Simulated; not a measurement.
Molecular dynamics of C₃H₅InO (part 1 of 2)

System: C₃H₅InO, SMILES OC=C=[CH][InH2].
Method: RKS r2SCAN/def2-SVP.

The geometry comes from this level: PBE0-D4/def2-TZVP. Figures and captions count atoms from 1; the log counts them from 0 in places.

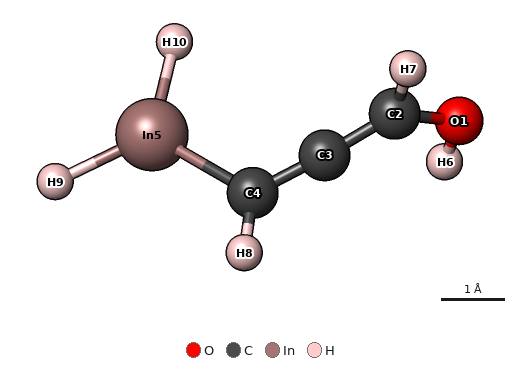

Fig. 1: The starting structure (ball-and-stick view, seen at a tilt; atoms are numbered from 1 in the order of the input). Sticks mark near contacts.

Results in brief

- outcome: finished
- mean temperature over the second half: 331 K
- trajectory: 30 steps, 15 fs
- ensemble: nvt_nose_hoover
- temperature in the input: 500 K
- time step: 0.5 fs
- potential energy (last step): −10405.0976 eV
- SCF solution under orbital rotations (last step): stable
- largest force (length of the vector) (last step): 1.876 eV/Å
- dipole moment (last step): 1.38 D
- hardware: 4 threads of Arm Neoverse V2, 23 GiB of memory available, shared host
- wall time: 59 s (CPU time 3.6 min)
- peak memory: 0.47 GiB

Notes

So short a trajectory is not equilibrated. The temperature stays far from the 500 K of the thermostat over the second half: the run isn't equilibrated.

The input
```yaml
crystal:
  periodic: [false, false, false]
  atoms:
    - {symbol: O, position_ang: [-0.883317, -1.398502, -2.183095]}
    - {symbol: C, position_ang: [0.054162, -1.377309, -1.187509]}
    - {symbol: C, position_ang: [-0.064497, -0.788491, -0.025066]}
    - {symbol: C, position_ang: [-0.146290, -0.135261, 1.099700]}
    - {symbol: In, position_ang: [0.581215, 1.883544, 1.207430]}
    - {symbol: H, position_ang: [-1.653379, -0.900942, -1.891334]}
    - {symbol: H, position_ang: [0.945543, -1.932294, -1.454310]}
    - {symbol: H, position_ang: [-0.560141, -0.631870, 1.977389]}
    - {symbol: H, position_ang: [0.558264, 2.717641, 2.717872]}
    - {symbol: H, position_ang: [1.168449, 2.563483, -0.261077]}
basis:
  gaussian: {orbitals: def2-SVP}
hamiltonian: {xc: {name: r2SCAN}}
md: {timestep: 0.5 fs, n_steps: 30, ensemble: nvt_nose_hoover, temperature: 500, initial_velocities: maxwell_boltzmann, seed: 697}
```

Run as:
```bash
dft run in.yaml --threads 4 --pin off --events-out ev --progress --plain --max-ram 10444MiB
```

The program's output
```
Functional definition: r2SCAN
  name "r2SCAN"
  cite "Furness, Kaplan, Ning, Perdew & Sun, J. Phys. Chem. Lett. 11, 8208 (2020) doi:10.1021/acs.jpclett.0c02405"
  cite "Furness, Kaplan, Ning, Perdew & Sun, J. Phys. Chem. Lett. 11, 9248 (2020) doi:10.1021/acs.jpclett.0c03077"
  parent r2scan
  parameter k0 = 0.174
  parameter k1 = 0.065
  parameter a1 = 4.9479
  exchange = r2scan_x(k0 = k0, k1 = k1, a1 = a1)
  correlation = r2scan_c
1223 factors; their error is unknown
mean field evaluation 1: about -10397.5306 eV, gradient 5.5e1 eV
mean field evaluation 2: about -10359.8770 eV, gradient 1.1e2 eV
mean field evaluation 4: about -10404.7528 eV, gradient 1.2e1 eV
mean field evaluation 8: about -10405.2830 eV, gradient 3.0e-1 eV
mean field evaluation 16: about -10405.2505 eV, gradient 3.6e-4 eV
mean field -10405.25047631 eV, -382.3859020723 hartree, gradient 2.5e-5 eV, S^2 0.000000; 0 other end points of the search recorded, 0 dependent functions left out
the calculation of the forces begins
reference -10405.25049163 eV, -382.3859026352 hartree; 26, 26 occupied and 81, 81 virtual orbitals, 1223 factors
md step     0: t =     0.00 fs  T =   500.0 K  F+E_penalty+E_count = -10405.25047631 eV  E_kin = 0.517040 eV  conserved = -10404.73343631 eV  (29 SCF iters)
these checks for a lower state are left out or cut short: starts, cluster_reference, orbital_swaps, neighbouring_geometries, increment
1223 factors; their error is unknown
mean field -10405.24737841 eV, -382.3857882267 hartree, gradient 1.2e-5 eV, S^2 0.000000; 0 other end points of the search recorded, 0 dependent functions left out
the calculation of the forces begins
reference -10405.24739373 eV, -382.3857887897 hartree; 26, 26 occupied and 81, 81 virtual orbitals, 1223 factors
md step     1: t =     0.50 fs  T =   496.9 K  F+E_penalty+E_count = -10405.24737841 eV  E_kin = 0.513856 eV  conserved = -10404.73352208 eV  (33 SCF iters)
[... from here on the SCF iterations and repeated set-up lines of each step are left out, up to the last step ...]
md step     2: t =     1.00 fs  T =   477.9 K  F+E_penalty+E_count = -10405.22756923 eV  E_kin = 0.494215 eV  conserved = -10404.73335451 eV  (32 SCF iters)
md step     3: t =     1.50 fs  T =   445.5 K  F+E_penalty+E_count = -10405.19370762 eV  E_kin = 0.460719 eV  conserved = -10404.73299002 eV  (32 SCF iters)
md step     4: t =     2.00 fs  T =   405.2 K  F+E_penalty+E_count = -10405.15157170 eV  E_kin = 0.419047 eV  conserved = -10404.73252984 eV  (32 SCF iters)
md step     5: t =     2.50 fs  T =   364.0 K  F+E_penalty+E_count = -10405.10848029 eV  E_kin = 0.376408 eV  conserved = -10404.73208501 eV  (32 SCF iters)
md step     6: t =     3.00 fs  T =   328.6 K  F+E_penalty+E_count = -10405.07152462 eV  E_kin = 0.339796 eV  conserved = -10404.73175183 eV  (32 SCF iters)
md step     7: t =     3.50 fs  T =   304.1 K  F+E_penalty+E_count = -10405.04602261 eV  E_kin = 0.314466 eV  conserved = -10404.73159571 eV  (32 SCF iters)
md step     8: t =     4.00 fs  T =   292.9 K  F+E_penalty+E_count = -10405.03446135 eV  E_kin = 0.302878 eV  conserved = -10404.73164348 eV  (32 SCF iters)
md step     9: t =     4.50 fs  T =   294.3 K  F+E_penalty+E_count = -10405.03607180 eV  E_kin = 0.304280 eV  conserved = -10404.73187896 eV  (32 SCF iters)
md step    10: t =     5.00 fs  T =   304.6 K  F+E_penalty+E_count = -10405.04710646 eV  E_kin = 0.314985 eV  conserved = -10404.73224258 eV  (33 SCF iters)
md step    11: t =     5.50 fs  T =   318.5 K  F+E_penalty+E_count = -10405.06181670 eV  E_kin = 0.329342 eV  conserved = -10404.73263753 eV  (33 SCF iters)
md step    12: t =     6.00 fs  T =   330.0 K  F+E_penalty+E_count = -10405.07401599 eV  E_kin = 0.341282 eV  conserved = -10404.73294609 eV  (33 SCF iters)
md step    13: t =     6.50 fs  T =   334.7 K  F+E_penalty+E_count = -10405.07893900 eV  E_kin = 0.346145 eV  conserved = -10404.73306221 eV  (33 SCF iters)
md step    14: t =     7.00 fs  T =   331.0 K  F+E_penalty+E_count = -10405.07487525 eV  E_kin = 0.342270 eV  conserved = -10404.73293495 eV  (33 SCF iters)
md step    15: t =     7.50 fs  T =   320.8 K  F+E_penalty+E_count = -10405.06390398 eV  E_kin = 0.331694 eV  conserved = -10404.73260698 eV  (32 SCF iters)
md step    16: t =     8.00 fs  T =   308.9 K  F+E_penalty+E_count = -10405.05117403 eV  E_kin = 0.319423 eV  conserved = -10404.73221754 eV  (32 SCF iters)
md step    17: t =     8.50 fs  T =   301.1 K  F+E_penalty+E_count = -10405.04273148 eV  E_kin = 0.311324 eV  conserved = -10404.73194817 eV  (32 SCF iters)
md step    18: t =     9.00 fs  T =   301.2 K  F+E_penalty+E_count = -10405.04275038 eV  E_kin = 0.311443 eV  conserved = -10404.73192727 eV  (30 SCF iters)
md step    19: t =     9.50 fs  T =   309.6 K  F+E_penalty+E_count = -10405.05159808 eV  E_kin = 0.320152 eV  conserved = -10404.73215343 eV  (33 SCF iters)
md step    20: t =    10.00 fs  T =   323.1 K  F+E_penalty+E_count = -10405.06585030 eV  E_kin = 0.334154 eV  conserved = -10404.73249975 eV  (33 SCF iters)
md step    21: t =    10.50 fs  T =   336.8 K  F+E_penalty+E_count = -10405.08019224 eV  E_kin = 0.348306 eV  conserved = -10404.73279567 eV  (33 SCF iters)
md step    22: t =    11.00 fs  T =   346.3 K  F+E_penalty+E_count = -10405.09000009 eV  E_kin = 0.358102 eV  conserved = -10404.73292357 eV  (33 SCF iters)
md step    23: t =    11.50 fs  T =   349.5 K  F+E_penalty+E_count = -10405.09317481 eV  E_kin = 0.361461 eV  conserved = -10404.73286262 eV  (33 SCF iters)
md step    24: t =    12.00 fs  T =   347.3 K  F+E_penalty+E_count = -10405.09052477 eV  E_kin = 0.359131 eV  conserved = -10404.73267237 eV  (33 SCF iters)
md step    25: t =    12.50 fs  T =   342.2 K  F+E_penalty+E_count = -10405.08490359 eV  E_kin = 0.353870 eV  conserved = -10404.73244541 eV  (33 SCF iters)
md step    26: t =    13.00 fs  T =   337.6 K  F+E_penalty+E_count = -10405.07979683 eV  E_kin = 0.349082 eV  conserved = -10404.73226425 eV  (33 SCF iters)
md step    27: t =    13.50 fs  T =   336.1 K  F+E_penalty+E_count = -10405.07802204 eV  E_kin = 0.347534 eV  conserved = -10404.73217851 eV  (33 SCF iters)
md step    28: t =    14.00 fs  T =   339.0 K  F+E_penalty+E_count = -10405.08091491 eV  E_kin = 0.350551 eV  conserved = -10404.73220209 eV  (33 SCF iters)
md step    29: t =    14.50 fs  T =   346.0 K  F+E_penalty+E_count = -10405.08807307 eV  E_kin = 0.357746 eV  conserved = -10404.73232197 eV  (32 SCF iters)
these checks for a lower state are left out or cut short: starts, cluster_reference, orbital_swaps, neighbouring_geometries, increment
1223 factors; their error is unknown
mean field -10405.09754032 eV, -382.3802817784 hartree, gradient 1.6e-5 eV, S^2 0.000000; 0 other end points of the search recorded, 0 dependent functions left out
the calculation of the forces begins
reference -10405.09755553 eV, -382.3802823374 hartree; 26, 26 occupied and 81, 81 virtual orbitals, 1223 factors
1223 factors; their error is unknown
mean field evaluation 256: about -10404.5643 eV, gradient 1.3e1 eV
mean field -10405.09754032 eV, -382.3802817784 hartree, gradient 2.2e-5 eV, S^2 0.000000; 1 other end points of the search recorded, 0 dependent functions left out
the calculation of the forces begins
reference -10405.09755553 eV, -382.3802823374 hartree; 26, 26 occupied and 81, 81 virtual orbitals, 1223 factors
md step    30: t =    15.00 fs  T =   355.1 K  F+E_penalty+E_count = -10405.09754032 eV  E_kin = 0.367190 eV  conserved = -10404.73251032 eV  (33 SCF iters)
```

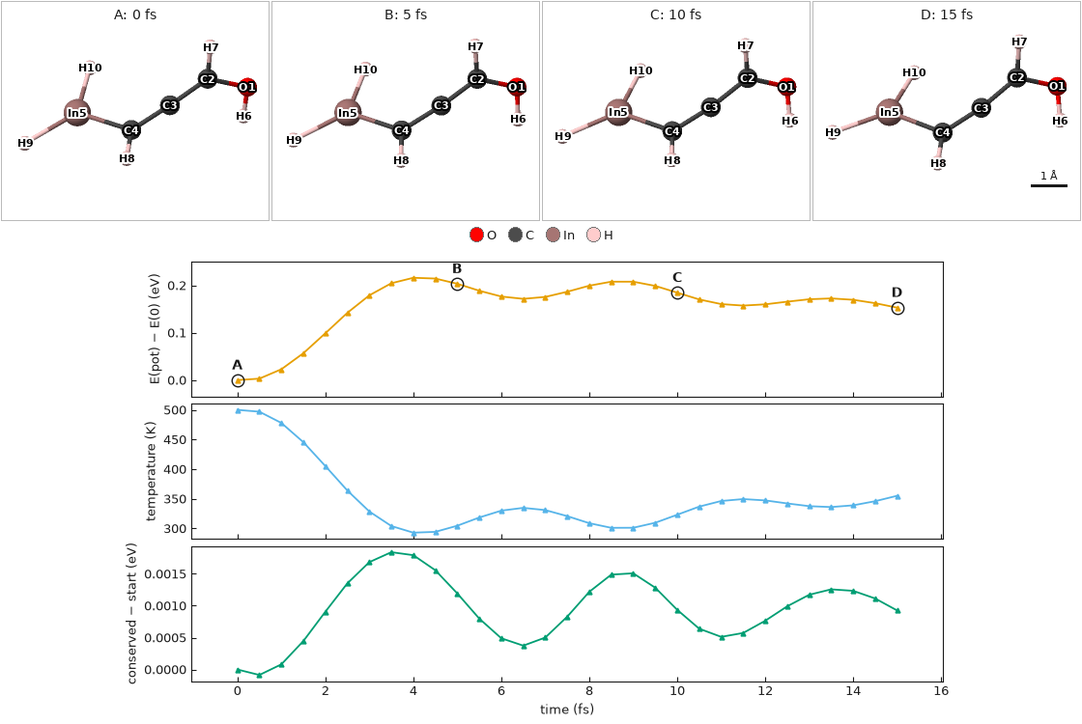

Fig. 2: Frames of the molecular dynamics (ball-and-stick, seen at a tilt) above the curves, on which the letters mark them. The trajectory kept here has 31 frames over 15 fs. The temperature starts at 500 K, ranges from 293 to 500 K and averages 331 K over the second half. The potential energy ends 0.153 eV above its first value. The conserved quantity stays within 0.0019 eV. After an unweighted best fit of the last frame on the first, the root-mean-square displacement is 0.21 Å.

```
Total energy: -10405.09755553 eV, -382.3802823374 hartree
Atom 0 at    -0.842847    -1.331027    -2.182869 Å, force    -0.287562    -0.160962     0.180348 eV/Å
Atom 1 at     0.093295    -1.292749    -1.186615 Å, force     0.966446    -0.376585     0.026477 eV/Å
Atom 2 at    -0.116301    -0.811064     0.040061 Å, force     0.595285    -0.502730    -1.257687 eV/Å
Atom 3 at    -0.199833    -0.164860     1.168365 Å, force    -0.791401    -0.155505     1.694112 eV/Å
Atom 4 at     0.582369     1.874941     1.193631 Å, force    -0.133344    -0.229301    -0.161488 eV/Å
Atom 5 at    -1.688377    -1.337252    -1.715265 Å, force    -0.271166     0.221640    -0.298390 eV/Å
Atom 6 at     1.057327    -1.767126    -1.544764 Å, force    -0.797726     0.553193     0.677993 eV/Å
Atom 7 at    -0.659776    -0.667990     2.087928 Å, force     0.639457     0.499283    -0.934724 eV/Å
Atom 8 at     0.874560     2.738014     2.653803 Å, force     0.015133     0.039452     0.066021 eV/Å
Atom 9 at     0.890215     2.373391    -0.429825 Å, force     0.064879     0.111515     0.007336 eV/Å
Dipole moment:    -0.134678     0.035946     0.250748 e Å
```

Trajectory as extended XYZ (Å, eV, eV/Å), 31 frames, from step=0 to step=30
```
10
Properties=species:S:1:pos:R:3:forces:R:3 step=0 time_fs=0.0 energy=-10405.25048 temperature=500.0
O    -0.8833   -1.3985   -2.1831    0.1885  -0.2027  -0.2329
C     0.0542   -1.3773   -1.1875   -0.2776  -0.1274  -0.5863
C    -0.0645   -0.7885   -0.0251   -0.0034  -0.0169   0.0919
C    -0.1463   -0.1353    1.0997    0.0160   0.3363   0.3401
In    0.5812    1.8835    1.2074    0.0462   0.1627   0.0343
H    -1.6534   -0.9009   -1.8913   -0.1937   0.1526   0.1226
H     0.9455   -1.9323   -1.4543    0.3425  -0.2285  -0.1346
H    -0.5601   -0.6319    1.9774   -0.1526  -0.1599   0.3588
H     0.5583    2.7176    2.7179    0.0049   0.0552   0.0832
H     1.1684    2.5635   -0.2611    0.0293   0.0285  -0.0771
10
Properties=species:S:1:pos:R:3:forces:R:3 step=1 time_fs=0.5 energy=-10405.24738 temperature=496.9
O    -0.8815   -1.3957   -2.1816    0.1147  -0.1831  -0.2653
C     0.0538   -1.3723   -1.1850    0.0550  -0.5061  -1.0333
C    -0.0659   -0.7926   -0.0271   -0.0803   0.4337   0.8159
C    -0.1466   -0.1344    1.1010   -0.1588  -0.0503   0.3976
In    0.5813    1.8832    1.2070    0.0409   0.1585   0.0453
H    -1.6661   -0.9166   -1.8889   -0.0512   0.0915   0.1165
H     0.9614   -1.9251   -1.4422    0.0177  -0.0735  -0.1317
H    -0.5736   -0.6459    1.9790    0.0275   0.0543   0.0603
H     0.5686    2.7189    2.7180    0.0054   0.0451   0.0637
H     1.1586    2.5564   -0.2690    0.0292   0.0299  -0.0689
10
Properties=species:S:1:pos:R:3:forces:R:3 step=2 time_fs=1.0 energy=-10405.22757 temperature=477.9
O    -0.8796   -1.3930   -2.1802   -0.0004  -0.1455  -0.2876
C     0.0535   -1.3673   -1.1827    0.3834  -0.8699  -1.4655
C    -0.0673   -0.7966   -0.0289   -0.1548   0.8688   1.5220
C    -0.1469   -0.1336    1.1024   -0.3308  -0.4251   0.4431
In    0.5813    1.8829    1.2065    0.0370   0.1578   0.0554
H    -1.6789   -0.9320   -1.8862    0.1272   0.0158   0.0964
H     0.9773   -1.9181   -1.4305   -0.2985   0.0718  -0.1348
H    -0.5871   -0.6598    1.9808    0.2032   0.2626  -0.2133
H     0.5790    2.7203    2.7183    0.0057   0.0338   0.0419
H     1.1489    2.5494   -0.2771    0.0281   0.0300  -0.0575
10
Properties=species:S:1:pos:R:3:forces:R:3 step=3 time_fs=1.5 energy=-10405.19371 temperature=445.5
O    -0.8777   -1.3903   -2.1788   -0.1368  -0.1039  -0.3070
C     0.0533   -1.3626   -1.1808    0.6818  -1.1948  -1.8569
C    -0.0687   -0.8005   -0.0304   -0.2242   1.2722   2.1794
C    -0.1473   -0.1329    1.1038   -0.4886  -0.7684   0.4657
In    0.5813    1.8826    1.2060    0.0344   0.1598   0.0641
H    -1.6914   -0.9474   -1.8833    0.3199  -0.0601   0.0695
H     0.9925   -1.9109   -1.4190   -0.5810   0.1936  -0.1486
H    -0.6000   -0.6730    1.9821    0.3626   0.4509  -0.4413
H     0.5894    2.7218    2.7186    0.0058   0.0217   0.0185
H     1.1392    2.5425   -0.2854    0.0261   0.0290  -0.0434
10
Properties=species:S:1:pos:R:3:forces:R:3 step=4 time_fs=2.0 energy=-10405.15157 temperature=405.2
O    -0.8758   -1.3875   -2.1775   -0.2735  -0.0702  -0.3304
C     0.0532   -1.3580   -1.1791    0.9324  -1.4626  -2.1831
C    -0.0702   -0.8041   -0.0315   -0.2856   1.6291   2.7583
C    -0.1478   -0.1323    1.1054   -0.6246  -1.0656   0.4616
In    0.5814    1.8823    1.2056    0.0326   0.1635   0.0707
H    -1.7032   -0.9630   -1.8802    0.5043  -0.1240   0.0429
H     1.0063   -1.9033   -1.4079   -0.8122   0.2834  -0.1755
H    -0.6121   -0.6852    1.9823    0.4975   0.6100  -0.6121
H     0.5998    2.7233    2.7191    0.0056   0.0094  -0.0057
H     1.1295    2.5356   -0.2938    0.0235   0.0272  -0.0267
10
Properties=species:S:1:pos:R:3:forces:R:3 step=5 time_fs=2.5 energy=-10405.10848 temperature=364.0
O    -0.8740   -1.3848   -2.1762   -0.3917  -0.0528  -0.3637
C     0.0533   -1.3538   -1.1780    1.1238  -1.6600  -2.4229
C    -0.0717   -0.8073   -0.0320   -0.3367   1.9259   3.2307
C    -0.1484   -0.1320    1.1071   -0.7338  -1.3066   0.4323
In    0.5814    1.8820    1.2051    0.0313   0.1676   0.0750
H    -1.7137   -0.9788   -1.8770    0.6604  -0.1674   0.0228
H     1.0182   -1.8950   -1.3972   -0.9818   0.3372  -0.2157
H    -0.6230   -0.6959    1.9810    0.6029   0.7341  -0.7208
H     0.6102    2.7249    2.7195    0.0054  -0.0028  -0.0298
H     1.1200    2.5288   -0.3022    0.0204   0.0246  -0.0079
10
Properties=species:S:1:pos:R:3:forces:R:3 step=6 time_fs=3.0 energy=-10405.07152 temperature=328.6
O    -0.8723   -1.3822   -2.1750   -0.4764  -0.0559  -0.4110
C     0.0536   -1.3499   -1.1773    1.2492  -1.7781  -2.5587
C    -0.0734   -0.8102   -0.0319   -0.3754   2.1521   3.5732
C    -0.1491   -0.1319    1.1088   -0.8134  -1.4843   0.3816
In    0.5814    1.8817    1.2047    0.0302   0.1713   0.0766
H    -1.7227   -0.9950   -1.8737    0.7723  -0.1857   0.0137
H     1.0277   -1.8858   -1.3871   -1.0840   0.3537  -0.2683
H    -0.6324   -0.7048    1.9780    0.6755   0.8197  -0.7663
H     0.6206    2.7264    2.7198    0.0049  -0.0145  -0.0532
H     1.1104    2.5221   -0.3106    0.0171   0.0216   0.0124
10
Properties=species:S:1:pos:R:3:forces:R:3 step=7 time_fs=3.5 energy=-10405.04602 temperature=304.1
O    -0.8706   -1.3795   -2.1738   -0.5173  -0.0806  -0.4748
C     0.0541   -1.3464   -1.1771    1.3051  -1.8122  -2.5785
C    -0.0750   -0.8126   -0.0311   -0.4001   2.3001   3.7684
C    -0.1500   -0.1321    1.1106   -0.8613  -1.5940   0.3133
In    0.5815    1.8814    1.2042    0.0289   0.1735   0.0753
H    -1.7298   -1.0117   -1.8705    0.8291  -0.1780   0.0187
H     1.0346   -1.8758   -1.3776   -1.1161   0.3334  -0.3320
H    -0.6403   -0.7118    1.9732    0.7136   0.8648  -0.7492
H     0.6311    2.7279    2.7200    0.0044  -0.0252  -0.0752
H     1.1010    2.5154   -0.3190    0.0137   0.0183   0.0337
10
Properties=species:S:1:pos:R:3:forces:R:3 step=8 time_fs=4.0 energy=-10405.03446 temperature=292.9
O    -0.8690   -1.3768   -2.1727   -0.5088  -0.1252  -0.5557
C     0.0549   -1.3432   -1.1775    1.2892  -1.7615  -2.4771
C    -0.0768   -0.8146   -0.0295   -0.4094   2.3663   3.8067
C    -0.1511   -0.1326    1.1125   -0.8759  -1.6327   0.2307
In    0.5815    1.8811    1.2037    0.0270   0.1736   0.0712
H    -1.7349   -1.0288   -1.8671    0.8252  -0.1462   0.0393
H     1.0389   -1.8651   -1.3688   -1.0771   0.2777  -0.4047
H    -0.6464   -0.7167    1.9666    0.7156   0.8678  -0.6708
H     0.6415    2.7294    2.7200    0.0038  -0.0347  -0.0951
H     1.0915    2.5088   -0.3274    0.0105   0.0149   0.0554
```
